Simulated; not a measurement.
# Phonons of Mg

Magnesium (Mg), hexagonal, space group P6₃/mmc (No. 194), a = 3.187 Å and c = 5.130 Å. The phonons were computed with PBEsol by linear response on a 3 × 3 × 2 mesh of wavevectors (a plane-wave cutoff of 1034 eV and 12 × 12 × 6 k-points). The density of states is smoothed a little.

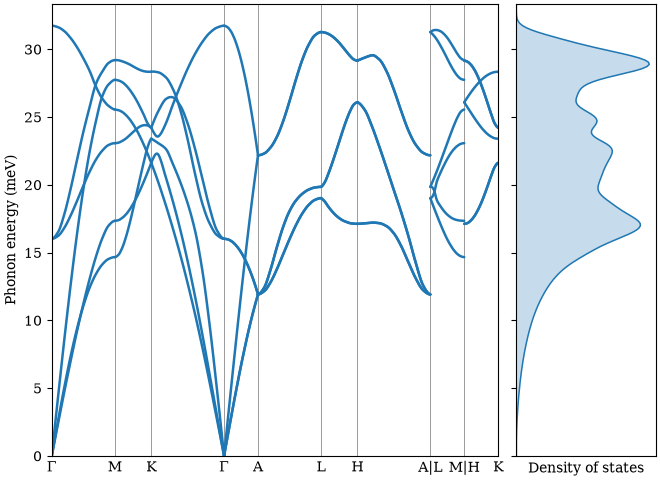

The top of the dispersion is 31.7 meV, reached at Γ. Half of the modes lie below 21.2 meV. Next to Γ, towards M, the slopes of the three acoustic branches are 3.2, 3.5 and 5.8 km/s; these are the speeds of sound in that direction. Along Γ–A, for example, the two lowest branches coincide: they are the transverse acoustic pair, which reaches 11.9 meV at A. The zero-point energy comes to 32.0 meV per atom.

| point | frequencies (meV) |
| --- | --- |
| Γ | 0.0 (3×), 16.0 (2×), 31.7 |
| M | 14.7, 17.3, 23.1, 25.6, 27.7, 29.2 |
| K | 21.6 (2×), 23.4, 24.2 (2×), 28.3 |
| A | 11.9 (4×), 22.2 (2×) |
| L | 19.0 (2×), 19.8 (2×), 31.3 (2×) |
| H | 17.1 (2×), 26.1 (2×), 29.2 (2×) |

Measured cost: 2 min on 16 threads of Arm Neoverse V1, shared host (DFPT phonons and electron-phonon coupling, PBEsol, Mg, 2 atoms, k-mesh 12×12×6, cutoff 1034 eV, q-mesh 3×3×2).
